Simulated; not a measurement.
# P_B in BP: formation energy and charge states

P on a B site (P_B) in BP (F4̄3m), in a supercell of 54 atoms. The energies are r²SCAN results of an electronic-structure code. Zero on the horizontal axis is the valence edge.

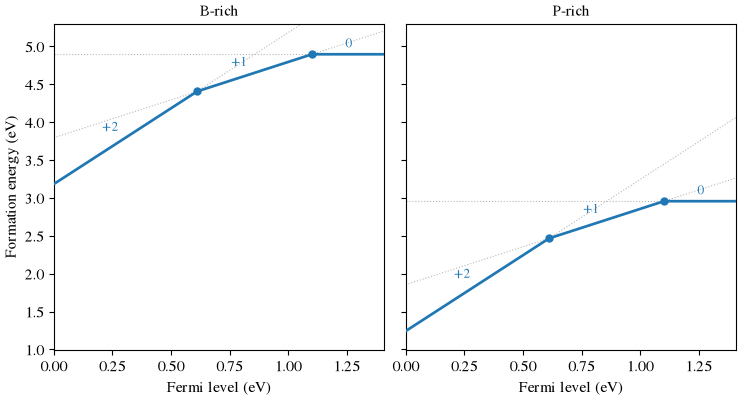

From the valence edge to the conduction edge the lowest charge state goes +2 → +1 → 0. The transition levels are ε(+2/+1) = 0.61 eV and ε(+1/0) = 1.10 eV above the valence edge. Going from B-rich to P-rich conditions lowers all formation energies by 1.94 eV and leaves the transition levels where they are. Dotted lines continue the other charge states. Each limit is set by that element alone; where another compound of these elements is stable, the true range is narrower. Charge states from +2 to −2 were run. In charge states −1 and −2 carriers would sit in a band of the host, so they are left out. Charged states carry corrections for the periodic images and the potential's zero, of up to 1.29 eV. The gap is 1.41 eV in r²SCAN, as a rule still less than the measured one.

Unless a measurement is named, the values are calculated.

Wall times in the study that this comes from, which may hold more runs than are used here, all on 4 threads of Arm Neoverse V1, shared host:

| run | level | formula | atoms | charge | k-mesh | cutoff | runs | wall time |
| --- | --- | --- | --- | --- | --- | --- | --- | --- |
| relaxation of atoms | r2SCAN | B13P14 | 54 | -2 to +2 | 2×2×2 | 500 eV | 3 | 2.3 to 4.2 min each |
| relaxation of atoms | r2SCAN, spin-polarised | B13P14 | 54 | -2 to +1 | 2×2×2 | 500 eV | 4 | 7.3 to 13 min each |
| relaxation of atoms | r2SCAN | BP | 2 | 0 | 6×6×6 | 500 eV | 1 | 1.4 s |
| SCF, from a saved state | r2SCAN | B13P14 | 54 | -2 to +2 | 2×2×2 | 500 eV | 8 | 27 to 48 s each |
| SCF and fields at the nuclei, from a saved state | r2SCAN, spin-polarised | B13P14 | 54 | -2 to +1 | 2×2×2 | 500 eV | 4 | 60 to 69 s each |
| SCF and bands | r2SCAN | BP | 2 | 0 | 6×6×6 | 500 eV | 1 | 2.2 s |
| place-levels (post-processing) | r2SCAN | B13P14 | 54 | 0 | – | – | 1 | 0.85 s |

Each time is that of one step. Some steps read the files of earlier runs, which need not all be listed here.
